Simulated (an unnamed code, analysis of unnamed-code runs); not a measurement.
# V_O (F centre) (0) in a 72-atom cell of SiO2 (P3_121), part 2 of 2

How does the lattice of SiO2 (P3_121) respond to V_O (F centre) at charge 0, and which states lie at the filling edge? The model is a cell of 72 host atoms with 1 O taken out.

unnamed code; plane-wave PAW DFT, PBEsol; relaxation and single points of a defect supercell.

So far. Step 2 (Geometry, PBEsol): Among the atoms that came to bonding distance: Si12–Si27 2.44 Å (from 3.08).

### 3. Single point

Level of this step: plane-wave PAW DFT, PBEsol; single point of a neutral defect supercell on the structure relaxed with PBEsol (unnamed code).

This run also reports how far each state near the gap is spread.

q0.point/input.yaml

```yaml
crystal:
  checkpoint: "../q0.relax_smeared.run"
  host: checkpoint
basis:
  ecutwfc: 420
  xc_grid: 2
hamiltonian:
  xc: pbesol
kpoints:
  mp_grid: { grid: [1, 1, 1] }
scf:
  occupations: { method: fermi_dirac, width: 0.01 }
  max_iter: 60
output:
  forces: true
  eigenvalues: true
  charged_corrections:
    epsilon: [2.48, 2.48, 2.52]
    static_epsilon: [4.62, 4.62, 4.84]
    defect_position: [0.293665, 0.426878, 0.559606]
  eigenstates: { localisation: true }
  populations: true
  band_densities: [{ bands: [v1, v1] }, { bands: [c1, c1] }]
  write_density: true
  write_potential: true
  volumetric_format: npy
checkpoint:
  read: "../q0.relax_smeared.run"
  write: "../q0.point.run"
  compress: false
  write_wavefunctions: false
  write_every: 100000
```

On the command line:

```sh
dft run input.yaml --threads 4 --pin off --max-ram 7536MiB --backend cpu --events-out ev --progress --plain --runs-dir out
```

Numbers of over 12 decimals in the logs are rounded to 6 here.

Log:

```text
[...]
crystal.checkpoint: the structure is that of <dir>, a `relax` run, at its step 8: its result, under pbesol at a charge of 0 e; 71 atoms read, 0 with a starting moment; crystal.structure_sha256 for this input is
[...]
Crystal: 71 atoms, lattice volume = 924.290 Å³
Basis set: ecut = 420 eV, 18049 PW (Γ), exchange–correlation on 144×144×150 points (8 copies of the dense FFT grid, shifted against one another)
Bands: 260, of which v1, the nominal top of the filled ones, is band 189 counted from 1 (188 counted from 0)
Symmetry: 1 space group operations
[...]
k-points: 1
[...]
SCF iter   1: F=—  HF=-41355.118063 eV  |F-HF|=—  |Δ(HF+E_count)|=         —  Δρ=2.58e-6  dr2=5.99e-8  ethr=5.01e-11  ⟨swp⟩=5.0  Hψ=622  notcnv=0
[...]
SCF iter   2: F=-41355.118063 eV  HF=-41355.118063 eV  |F-HF|=1.40e-8  |Δ(HF+E_count)|=   1.06e-8  Δρ=1.19e-6  dr2=1.68e-8  ethr=1.59e-11  ⟨swp⟩=8.0  Hψ=1446  notcnv=0
SCF 1 converged in 2 iterations: F = -41355.118063 eV  dr2 = 1.68e-8
[...]
SCF converged after 2 iterations
Free energy (F): -41355.118063 eV
[...]
Internal energy: -41355.118063 eV  (E = F + TS)
E sigma→0 (E₀):  -41355.118063 eV
Fermi energy:    5.313991 eV
[...]
--- Forces (eV/Å), atoms counted from 1 ---
  atom   1  Si    -0.00020031     0.00013193     0.00048719
  atom   2  Si     0.00314475    -0.00097938     0.00363255
  [... 3 atoms left out ...]
  atom   6  O      0.00226272    -0.00136561    -0.00271653
  atom   7  O     -0.00021479    -0.00190676    -0.00213877
  [... 4 atoms left out ...]
  atom  12  Si    -0.00008185     0.00022297    -0.00119271
  atom  13  O     -0.00005051    -0.00320828    -0.00122133
  [... 3 atoms left out ...]
  atom  17  O     -0.00176947     0.00082625     0.00122140
  [... 4 atoms left out ...]
  atom  22  O     -0.00084454     0.00007946    -0.00178149
  [... 4 atoms left out ...]
  atom  27  Si    -0.00013671     0.00118961     0.00131014
  [... 1 atom left out ...]
  atom  29  Si    -0.00028552    -0.00015281     0.00335651
  atom  30  O     -0.00219842     0.00176448    -0.00105083
  atom  31  O      0.00077203     0.00358244     0.00389385
  [... 40 atoms left out ...]
  max |Σ_I F_I| component: 9.52e-6 eV/Å
--- Band table (eV) ---
[...]
--- Löwdin populations: 71 sites ---
  site symbol       q [e]
     0     Si      2.2342
     1     Si      2.2368
  [... 3 atoms left out ...]
     5      O      6.7644
     6      O      6.7667
  [... 4 atoms left out ...]
    11     Si      2.6491
    12      O      6.7697
  [... 3 atoms left out ...]
    16      O      6.7678
  [... 4 atoms left out ...]
    21      O      6.7746
  [... 4 atoms left out ...]
    26     Si      2.6328
  [... 1 atom left out ...]
    28     Si      2.2377
    29      O      6.7688
    30      O      6.7627
  [... 40 atoms left out ...]
  spilling = 0.013741 (of n_electrons = 378.000000)
--- Band densities, each state counted as filled ---
  window                                       electrons  max residual (eV)  cut levels
  bands: [v1, v1]                               2.000000             2.7e-9           0
  bands: [c1, c1]                               2.000000             3.5e-5           0
```

The job ended after 3.2 s (4 threads of Intel Xeon Platinum 8488C (Sapphire Rapids), shared host; peak memory 1.1 GiB; 11 s of CPU time).

States next to the filling edge at the first k-point, on the run's own zero (eigenstates.tsv). The participation number counts the atoms that a state is spread over, of 71; bands count from 0.

| spin | band | energy (eV) | occupation | participation | largest share on | share |
| --- | --- | --- | --- | --- | --- | --- |
| both | 183 | 2.054 | 2.00 | 27.6 | O58 | 0.09 |
| both | 184 | 2.084 | 2.00 | 28.2 | O23 | 0.07 |
| both | 185 | 2.154 | 2.00 | 32.7 | O34 | 0.07 |
| both | 186 | 2.164 | 2.00 | 25.4 | O21 | 0.08 |
| both | 187 | 2.211 | 2.00 | 30.3 | O6 | 0.09 |
| both | 188 | 2.605 | 2.00 | 8.8 | Si12 | 0.20 |
| both | 189 | 8.023 | 0.00 | 66.9 | O26 | 0.02 |
| both | 190 | 8.883 | 0.00 | 8.9 | Si27 | 0.22 |
| both | 191 | 8.947 | 0.00 | 8.5 | Si12 | 0.22 |
| both | 192 | 9.500 | 0.00 | 12.3 | Si12 | 0.18 |
| both | 193 | 9.869 | 0.00 | 52.4 | O53 | 0.04 |

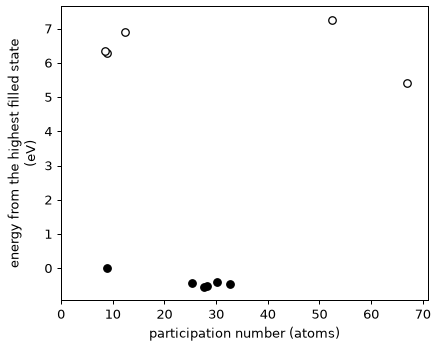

States next to the filling edge at the first k-point: energy against spread. Filled marks are occupied, open marks empty.

Under PBEsol at the zone centre alone, the highest filled state is spread over 9 of 71 atoms, and the lowest empty one, 5.42 eV above it, is spread over 67 of 71 atoms.

Löwdin populations of the atoms near the centre, and their excess over far atoms of the same element, which can also hold differences between inequivalent host sites (the log counts sites from 0):

| atom | distance from the centre (Å) | electrons | excess |
| --- | --- | --- | --- |
| Si27 | 1.24 | 2.633 | 0.399 |
| Si12 | 1.42 | 2.649 | 0.415 |
| O30 | 2.12 | 6.769 | -0.005 |
| O6 | 2.41 | 6.764 | -0.009 |
| O31 | 2.44 | 6.763 | -0.011 |
| O7 | 2.46 | 6.767 | -0.007 |
| O17 | 2.55 | 6.768 | -0.006 |
| O13 | 2.71 | 6.770 | -0.004 |

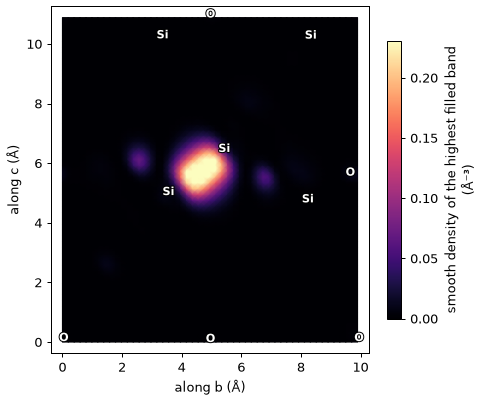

Smooth density of the highest filled band in the bc plane at fractional x = 0.294, through the centre, with atoms of Si and O within 0.45 Å of it.

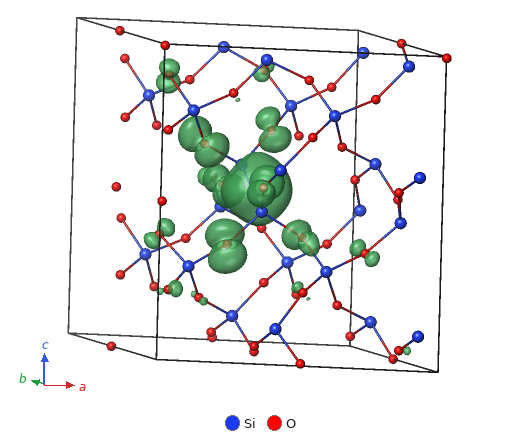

Surface of smooth density of the highest filled band = 0.024 Å⁻³, which holds about 70 % of the integral of its size. Bonds to atoms that aren't drawn are left out.

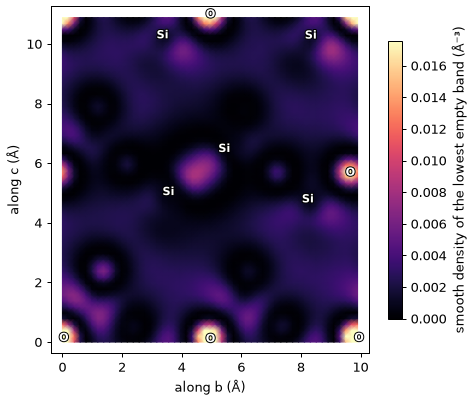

Smooth density of the lowest empty band in the bc plane at fractional x = 0.294, through the centre, with atoms of Si and O within 0.45 Å of it.

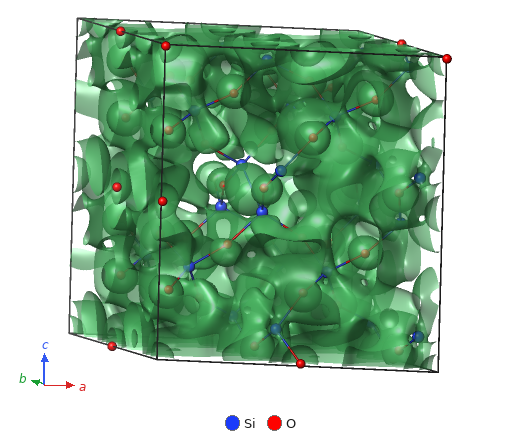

Surface of smooth density of the lowest empty band = 0.0021 Å⁻³, which holds about 70 % of the integral of its size. Bonds to atoms that aren't drawn are left out.

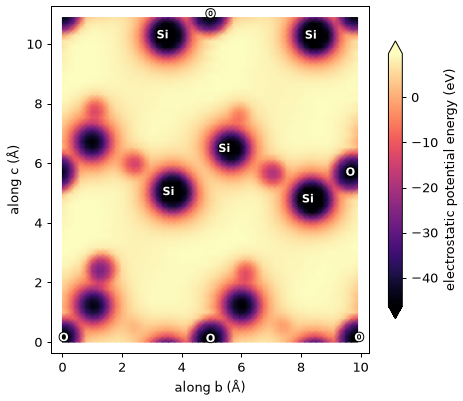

Electrostatic potential energy in the bc plane at fractional x = 0.294, through the centre, with atoms of Si and O within 0.45 Å of it. With pseudopotentials it is smooth inside the atoms' cores, unlike the true potential.

From the caveats of place-levels on the PBEsol run of this state at the zone centre alone, each cut to its opening words:

- charge 0: its only k-point is the zone centre, where a defect's energies can be off by tenths of an eV or more
- charge 0: its displacements don't fall off away from the defect: farther atoms stand 0.06 Å off the host's places

### 4. Summary of results

| Quantity | Value |
| --- | --- |
| charge | 0 |
| total moment | none, the run has no spin polarisation |
| energy gained in the first finished relaxation of this state as set up | 3.65 eV, from the randomly displaced start |
| largest displacement from the ideal sites | 0.59 Å |
| atoms nearest to the centre | Si 1.24, Si 1.42, O 2.12, O 2.41, O 2.44, O 2.46 Å |
| highest filled state at the first k-point | spread over 9 of 71 atoms |
| lowest empty state at the first k-point | 5.42 eV above it, spread over 67 of 71 atoms |

**Reading.** At charge 0 the cell relaxes by 3.65 eV from its start (a figure that depends in part on that start) in its first finished relaxation; after the last one (PBEsol) atoms stand up to 0.59 Å from the ideal sites; at the first k-point the highest filled state is spread over 9 of 71 atoms and the lowest empty one lies 5.42 eV above it. place-levels (PBEsol) holds charge 0 at 0 μB. The energy fell by 3.650 eV from the randomly displaced start; against the sites as typed, O30 ends farthest off, by 0.59 Å, once the mean shift is taken out. What this leaves open: sampling at the zone centre alone can move energies of charged and open-shell states by tenths of an eV or more in cells of this size; PBEsol makes the gap too small and tends to spread out bound carriers.

[Logs are printed without paths, hosts, clocks, repeated set-up lines and the standing remarks that a program may print on its own settings, such as how far it seeks lower states.]

[Hosts, paths, dates, database ids (printed as entryN), source tags and the programs' standing remarks are cut or masked in the printed files.]

[A defect's name tells the site on which it was built; relaxed atoms can leave that site.]

[For some hosts the program warned that the k-mesh of the response run may be too coarse for force constants and the static dielectric constant; such warnings are not shown here.]
